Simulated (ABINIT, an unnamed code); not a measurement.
# A GW chain in ABINIT: LiBr (Fm-3m), part 2 of 2

How does a plane-wave GW calculation on LiBr (Fm-3m) run from the first input to the gap?

ABINIT 10.8.3; PBE and many-body steps on it, plane waves. Known limits of the many-body steps: not at the basis limit; no spin-orbit coupling.

So far. Step 2 (Ground state): The gap is direct, at Γ. Step 3 (Bands along the symmetry lines): The gap is 4.933 eV, −0.005 eV from the run before at this level.

**4. Empty states on the mesh, 6×6×6 mesh, 769 bands**

Level of this step: DFT, PBE, plane waves, norm-conserving pseudopotentials (ABINIT).

The sums over transitions need many empty states on a uniform mesh; this step solves for them.

run.abi reads:

```
acell 3*1.0 Angstrom
rprim 
  0.000000000000 2.750650000000 2.750650000000
  2.750650000000 0.000000000000 2.750650000000
  2.750650000000 2.750650000000 0.000000000000
ntypat 2
znucl 3 35
natom 2
typat 1 2
xred 
  0.000000000000 0.000000000000 0.000000000000
  0.500000000000 0.500000000000 0.500000000000
pp_dirpath "pseudos"
pseudos "Li.upf, Br.upf"
ecut 33
ngkpt 6 6 6
nshiftk 1
shiftk 0 0 0
kptopt 1
chksymbreak 0
irdden 1
istwfk *1
nband 769
prtvol 0
optdriver 6
gwr_task "HDIAGO"
paral_kgb 0
occopt 1
indata_prefix "in"
outdata_prefix "out"
tmpdata_prefix "tmp"
```

On the command line:

```
$ OMP_NUM_THREADS=1 mpirun -n 8 abinit run.abi > log
```

Numbers of over 12 decimals in the logs are rounded to 6 here.

Output:

```text
[banner, memory and clock lines left out]
.Version 10.8.3 of ABINIT. v10.8.2 released Aug 2026.

 Symmetries : space group Fm -3 m (#225); Bravais cF (face-center cubic)
[... echo of the input left out ...]
== DATASET  1 ==================================================================
-   mpi_nproc: 8, omp_nthreads: 1 (-1 if OMP is not activated)

--- !DatasetInfo
iteration_state: {dtset: 1, }
dimensions: {natom: 2, nkpt: 16, mband: 769, nsppol: 1, nspinor: 1, nspden: 1, mpw: 2637, }
cutoff_energies: {ecut:  33.0, pawecutdg:  -1.0, }
electrons: {nelect:   1.00000000E+01, charge:   0.00000000E+00, occopt:   1.00000000E+00, tsmear:   1.00000000E-02, }

.Using double precision arithmetic; gwpc =  8

- Reading GS density from: in_DEN

--- Pseudopotential description ------------------------------------------------
- Li Generated using ONCVPSP code by D. R. Hamann
-  3.00000   3.00000  171031                  znucl, zion, pspdat
12 -101130 1 -1 1944                          pspcod,pspxc,lmax,lloc,mmax
     nproj     2     2     0
  pspatm : epsatm=    2.74360059
         --- l  ekb(1:nproj) -->
             0   -4.951544   -1.544797
             1   -2.250661   -0.474685
 pspatm: atomic psp has been read  and splines computed

- Br Generated using ONCVPSP code by D. R. Hamann
- 35.00000   7.00000  171031                  znucl, zion, pspdat
12 -101130 2 -1 1098                          pspcod,pspxc,lmax,lloc,mmax
     nproj     2     2     2
  pspatm : epsatm=   11.64859065
         --- l  ekb(1:nproj) -->
             0    8.455549    0.878460
             1    5.292495    0.880691
             2    2.589748    0.385882
 pspatm: atomic psp has been read  and splines computed

   1.43921912E+02                                ecore*ucvol(ha*bohr**3)

 Total charge density [el/Bohr^3]
)     Maximum=    2.7810E+00  at reduced coord.    0.0000    0.0000    0.0000
)     Minimum=    7.1989E-04  at reduced coord.    0.5000    0.5000    0.5000
   Integrated=    1.0000E+01

 === KS gaps after direct diagonalization ===
 Direct band gap semiconductor
 Fundamental gap:     4.938 (eV)
   VBM:     0.621 (eV) at k: [ 0.0000E+00,  0.0000E+00,  0.0000E+00]
   CBM:     5.559 (eV) at k: [ 0.0000E+00,  0.0000E+00,  0.0000E+00]
 Direct gap:         4.938 (eV) at k: [ 0.0000E+00,  0.0000E+00,  0.0000E+00]

== END DATASET(S) ==============================================================

 -outvars: echo values of variables after computation  --------
           etotal      0.0000000000E+00
            nband         769
             nkpt          16
          spgroup         225
 [... the other variables as echoed above ...]

 Calculation completed.
```

This step gave:

```
gap                                                           : 4.938 eV
k of the valence top                                          : 0, 0, 0
k of the conduction bottom                                    : 0, 0, 0
least direct gap                                              : 4.938 eV
k points computed                                             : 16
lowest point of the top converged band, above the valence top : 389.3689 eV
```

On this mesh the gap is 4.938 eV.

**5. Screening, 6×6×6 mesh, 313 bands, screening to 283 eV**

The RPA dielectric matrix is built and inverted for each q.

This step: RPA screening on PBE, plane waves, norm-conserving pseudopotentials.

run.abi: that of step 4 with these lines changed.

```diff
@@ -20,10 +20,11 @@
 chksymbreak 0
-irdden 1
 istwfk *1
-nband 769
-prtvol 0
-optdriver 6
-gwr_task "HDIAGO"
-paral_kgb 0
 occopt 1
+irdwfk 1
+optdriver 3
+nband 313
+ecuteps 10.4
+inclvkb 2
+awtr 1
+symchi 1
 indata_prefix "in"
```

Output:

```text
.Version 10.8.3 of ABINIT. v10.8.2 released Aug 2026.

 Symmetries : space group Fm -3 m (#225); Bravais cF (face-center cubic)
[... echo of the input left out ...]
== DATASET  1 ==================================================================
-   mpi_nproc: 8, omp_nthreads: 1 (-1 if OMP is not activated)

--- !DatasetInfo
iteration_state: {dtset: 1, }
dimensions: {natom: 2, nkpt: 16, mband: 313, nsppol: 1, nspinor: 1, nspden: 1, mpw: 2637, }
cutoff_energies: {ecut:  33.0, pawecutdg:  -1.0, }
electrons: {nelect:   1.00000000E+01, charge:   0.00000000E+00, occopt:   1.00000000E+00, tsmear:   1.00000000E-02, }

 SCREENING: Calculation of the susceptibility and dielectric matrices

 Based on a program developped by R.W. Godby, V. Olevano, G. Onida, and L. Reining.
 Incorporated in ABINIT by V. Olevano, G.-M. Rignanese, and M. Torrent.
.Using double precision arithmetic ; gwpc =  8

[... cell and pseudopotentials left out ...]
--------------------------------------------------------------------------------

 ==== K-mesh for the wavefunctions ====
 Number of points in the irreducible wedge :    16
[... list of points left out ...]
 Together with 48 symmetry operations and time-reversal symmetry
 yields   216 points in the full Brillouin Zone.

 ==== Q-mesh for the screening function ====
 Number of points in the irreducible wedge :    16
[... list of points left out ...]
 Together with 48 symmetry operations and time-reversal symmetry
 yields   216 points in the full Brillouin Zone.

 setmesh: FFT mesh size selected  =    30x   30x   30
          total number of points  =        27000

 vcoul_init : cutoff-mode = AUXILIARY_FUNCTION
 q-points for optical limit:   1
     1)      0.000010    0.000020    0.000030

- screening: taking advantage of time-reversal symmetry
- Maximum band index for partially occupied states nbvw = 5
- Remaining bands to be divided among processors   nbcw = 308
- Number of bands treated by each node ~38

 Number of electrons calculated from density =   10.0000; Expected =   10.0000
 average of density, n =  0.035601
 r_s =    1.8857
 omega_plasma =   18.2008 [eV]

 calculating chi0 at frequencies [eV] :
  1    0.000000E+00    0.000000E+00
  2    0.000000E+00    1.820075E+01

--------------------------------------------------------------------------------
  q-point number  1        q = ( 0.000000, 0.000000, 0.000000) [r.l.u.]
--------------------------------------------------------------------------------
[... chi0 elements left out ...]
 For q-point:  0.000010 0.000020 0.000030
  dielectric constant =   3.1699
  dielectric constant without local fields =   3.7701

  Average fulfillment of the sum rule on Im[epsilon] for q-point    1 :     98.46  [%]
[... wings left out ...]
  q-point number  2        q = ( 0.166667, 0.000000, 0.000000) [r.l.u.]
--------------------------------------------------------------------------------
[... chi0 elements left out ...]
  Average fulfillment of the sum rule on Im[epsilon] for q-point    2 :    102.66  [%]

 [... 14 further q-points ...]
```

This step gave:

| Quantity | Value |
| --- | --- |
| ε∞ with local fields, on this mesh, along the program's q direction | 3.170 |
| the same without local fields | 3.770 |
| plasma frequency | 18.20 eV |
| plane waves in the screening matrix | 459 |

Local fields lower ε∞ by 16 %.

**6. Self-energy, 6×6×6 mesh, 313 bands, screening to 283 eV**

The self-energy is evaluated for the states that the input lists, and the levels follow from it, in one-shot runs by the linearised quasiparticle equation.

This step: G0W0 on PBE, plane waves, norm-conserving pseudopotentials.

run.abi: that of step 5 with these lines changed.

```diff
@@ -23,8 +23,15 @@
 irdwfk 1
-optdriver 3
+optdriver 4
 nband 313
+gwcalctyp 0
+ecutsigx 33
+symsigma 1
+nkptgw 1
+kptgw 
+  0.0000000000 0.0000000000 0.0000000000
+bdgw 
+  3 9
 ecuteps 10.4
-inclvkb 2
-awtr 1
-symchi 1
+irdscr 1
+ppmodel 1
 indata_prefix "in"
```

Output:

```text
.Version 10.8.3 of ABINIT. v10.8.2 released Aug 2026.

 Symmetries : space group Fm -3 m (#225); Bravais cF (face-center cubic)
[... echo of the input left out ...]
== DATASET  1 ==================================================================
-   mpi_nproc: 8, omp_nthreads: 1 (-1 if OMP is not activated)

--- !DatasetInfo
iteration_state: {dtset: 1, }
dimensions: {natom: 2, nkpt: 16, mband: 313, nsppol: 1, nspinor: 1, nspden: 1, mpw: 2637, }
cutoff_energies: {ecut:  33.0, pawecutdg:  -1.0, }
electrons: {nelect:   1.00000000E+01, charge:   0.00000000E+00, occopt:   1.00000000E+00, tsmear:   1.00000000E-02, }

 SIGMA: Calculation of the GW corrections

 Based on a program developped by R.W. Godby, V. Olevano, G. Onida, and L. Reining.
 Incorporated in ABINIT by V. Olevano, G.-M. Rignanese, and M. Torrent.
.Using double precision arithmetic ; gwpc =  8

[... cell and pseudopotentials left out ...]
--------------------------------------------------------------------------------

 ==== K-mesh for the wavefunctions ====
 Number of points in the irreducible wedge :    16
[... list of points left out ...]
 Together with 48 symmetry operations and time-reversal symmetry
 yields   216 points in the full Brillouin Zone.

 ==== Q-mesh for screening function ====
 Number of points in the irreducible wedge :    16
[... list of points left out ...]
 Together with 48 symmetry operations and time-reversal symmetry
 yields   216 points in the full Brillouin Zone.

 vcoul_init : cutoff-mode = AUXILIARY_FUNCTION
 q-points for optical limit:   1
     1)      0.000010    0.000020    0.000030
 setmesh: FFT mesh size selected  =    40x   40x   40
          total number of points  =        64000

 Number of electrons calculated from density =   10.0000; Expected =   10.0000
 average of density, n =  0.035601
 r_s =    1.8857
 omega_plasma =   18.2008 [eV]

 === KS Band Gaps ===
  >>>> For spin  1
   Minimum direct gap =   4.9381 [eV], located at k-point      :   0.0000  0.0000  0.0000
   Fundamental gap    =   4.9381 [eV], Top of valence bands at :   0.0000  0.0000  0.0000
                                       Bottom of conduction at :   0.0000  0.0000  0.0000
 SIGMA fundamental parameters:
 PLASMON POLE MODEL  1
 number of plane-waves for SigmaX                 2637
 number of plane-waves for SigmaC and W            459
 number of plane-waves for wavefunctions          2637
 number of bands                                   313
 number of independent spin polarizations            1
 number of spinorial components                      1
 number of k-points in IBZ                          16
 number of q-points in IBZ                          16
 number of symmetry operations                      48
 number of k-points in BZ                          216
 number of q-points in BZ                          216
 number of frequencies for dSigma/dE                 9
 frequency step for dSigma/dE [eV]                0.25
 number of omega for Sigma on real axis              0
 max omega for Sigma on real axis  [eV]           0.00
 zcut for avoiding poles [eV]                     0.10

 EPSILON^-1 parameters (SCR file):
 dimension of the eps^-1 matrix on file            459
 dimension of the eps^-1 matrix used               459
 number of plane-waves for wavefunctions          2637
 number of bands                                   313
 number of q-points in IBZ                          16
 number of frequencies                               2
 number of real frequencies                          1
 number of imag frequencies                          1

 matrix elements of self-energy operator (all in [eV])

 Perturbative Calculation

--- !SelfEnergy_ee
iteration_state: {dtset: 1, }
kpoint     : [   0.000,    0.000,    0.000, ]
spin       : 1
KS_gap     :    4.938
QP_gap     :    7.153
Delta_QP_KS:    2.215
data: !SigmaeeData |
     Band     E0 <VxcDFT>   SigX SigC(E0)      Z dSigC/dE  Sig(E)    E-E0       E
        3   0.621 -13.197 -16.770   1.525   0.804  -0.243 -14.844  -1.648  -1.026
        4   0.621 -13.197 -16.770   1.525   0.804  -0.243 -14.844  -1.648  -1.026
        5   0.621 -13.197 -16.770   1.525   0.804  -0.243 -14.844  -1.648  -1.026
        6   5.559  -8.505  -4.368  -3.462   0.840  -0.190  -7.937   0.567   6.127
        7  11.140  -8.415  -3.746  -3.779   0.833  -0.201  -7.674   0.741  11.881
        8  11.140  -8.415  -3.746  -3.779   0.833  -0.201  -7.674   0.741  11.881
        9  11.140  -8.415  -3.746  -3.779   0.833  -0.201  -7.674   0.741  11.881

== END DATASET(S) ==============================================================
================================================================================

 -outvars: echo values of variables after computation  --------
           etotal      0.0000000000E+00
            nband         313
             nkpt          16
          spgroup         225
 [... the other variables as echoed above ...]

 Calculation completed.
```

Numbers from this step:

```yaml
g0w0_gap_on_the_points_computed: 7.153 eV
starting_gap_on_the_mesh: 4.938 eV
k_of_the_valence_top: 0, 0, 0
k_of_the_conduction_bottom: 0, 0, 0
z_at_the_valence_top: 0.804
z_at_the_conduction_bottom: 0.84
least_direct_g0w0_gap_on_the_computed_points: 7.153 eV
```

The gap on the mesh goes from 4.94 eV to 7.15 eV, a correction of +2.21 eV.

Limits: finite bands, cutoff and mesh; no spin-orbit coupling. v1 is the top filled band, c1 the lowest empty one. The levels before and after the correction (eV, zero at the valence-band top of each column):

|  | conduction bottom | valence top |
| --- | --- | --- |
| Kohn-Sham | 4.94 | 0.00 |
| G0W0 | 7.15 | 0.00 |

|  | level | energy (eV) |
| --- | --- | --- |
| Kohn-Sham | Γ v3-v1 | 0.000 |
| Kohn-Sham | Γ c1 | 4.938 |
| Kohn-Sham | Γ c2-c4 | 10.519 |
| G0W0 | Γ v3-v1 | 0.000 |
| G0W0 | Γ c1 | 7.153 |
| G0W0 | Γ c2-c4 | 12.907 |

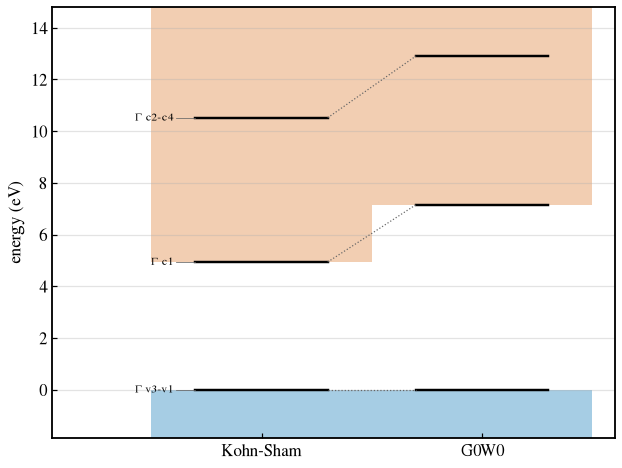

Levels before and after the correction. Shaded: valence and conduction bands.

**8. Results**

| Quantity | Value |
| --- | --- |
| PBE gap | 4.93 eV, indirect (only 5 meV under the direct gap) |
| G0W0 gap on the mesh | 7.15 eV |
| GW settings | 6×6×6 mesh, 313 bands, screening to 283 eV, Godby-Needs plasmon pole |
| known limits | not at the basis limit; no spin-orbit coupling |

G0W0 moves the gap on the mesh from 4.94 eV to 7.15 eV (+2.21 eV), with Z of 0.80 and 0.84 at the edges. Local fields lower the RPA ε∞ on this mesh from 3.77 to 3.17. Only 1 of the mesh's irreducible points was corrected, so a valley elsewhere could overtake. The dearest step here is «screening». Bands and cutoff are finite, so the gap is not at the basis limit. The miss can reach some tenths of an eV and take either sign; the mesh is an error of its own. In the G0W0 run levels were corrected at 1 k point alone, so a gap called «on the mesh» is the least over those, and an edge elsewhere would be missed. The many-body steps are scalar-relativistic: spin-orbit coupling is not in them.

[Paths, hosts, dates, memory and timing lines, banners, echoed tables and standing remarks are left out of the program output.]

[Logs are printed without paths, hosts, clocks, repeated set-up lines and the standing remarks that a program may print on its own settings, such as how far it seeks lower states.]

[Runs of the session that timed out or met a known fault of the program may be left out.]

[Hosts, paths, dates, database ids (printed as entryN), source tags and the programs' standing remarks are cut or masked in the printed files.]

[G0W0 gaps are taken among the corrected bands and points alone; a level outside them can change the order at an edge.]

[Where the unnamed code stands beside ABINIT at settings called matched, ABINIT's density can come from a denser mesh and the files from another edition; pairs whose starting gaps differed by over 0.03 eV were left out, so agreement reads better than it is.]
